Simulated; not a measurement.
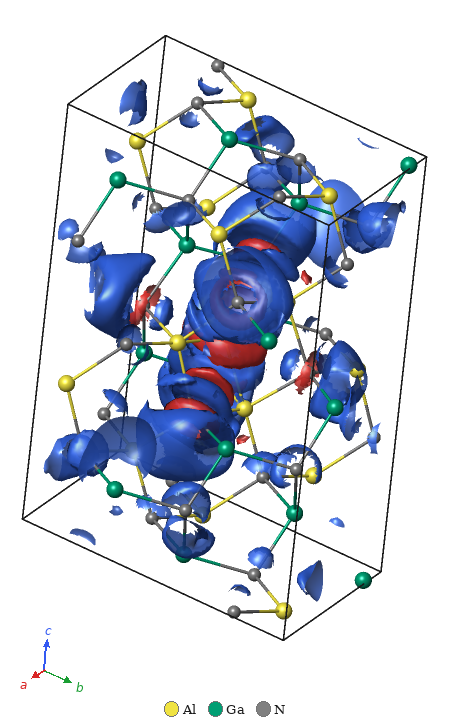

Figure 1: Interstitial N in AlGaN2 (48-site supercell, charge −1 at the neutral defect's positions). Change of density from the neutral defect, for each electron added, positive where density is gained: blue surfaces at +0.004 and red ones at −0.004 1/Å³, in the supercell (defect at the centre) seen slightly off an axis (the regions close to the nuclei are left out). Cores are masked to 0.8 Å (Al), 0.8 Å (Ga) and 0.6 Å (N).

Host space group P3m1; k mesh 2×2×2, Gaussian smearing of 0.05 eV; spin-polarised; the charge is compensated by a uniform background, with no correction for the cell's size. The host cell comes from a database of computed structures, not from a measurement. Periodic copies of the defect are only 7.5 Å apart, so its states may overlap. The defect started at one place with small seeded moments; other sites and spin states weren't tried.

Theory: DFT PBE, scalar-relativistic, plane waves, PAW.

Core electrons are frozen (PAW), so the fields are smoothed inside the atomic spheres.

**Where does the charge come from or go?**

The map is the change of the whole density, so it holds the host's screening as well as the carrier: about 20 % of it stands above the even share that like atoms far from the site hold, and about 15 % lies on the four atoms within 2.0 Å of the site, out of 49. The largest shares are on the N atom at the site (15 %) and two N atoms 2.4 Å from the site (10 % together).
Shares are sums over atomic cells sized by the Bader volumes.
The moment goes from 2.0 to 1.0 μB.
The moment changes by about one μB, so the electron added is of one spin; this alone doesn't say whether it belongs to the defect or to a host band.
The neutral cell has no gap at its Fermi level: its highest electrons sit in a partly filled band, so moments needn't be whole; PBE's narrow gaps, its spreading of carriers and the small cell can add to this.

Cost: 4 timed runs behind this (inputs of 48 to 49 atoms) needed 20 s to 6.7 min of wall time each, on 4 threads of Arm Neoverse N1. Launch command: `dft run input.yaml --threads 4 --pin off --max-ram 10240MiB --backend cpu --events-out ev --progress --plain --runs-dir out`. The machines were shared with other jobs. The program was a development build.
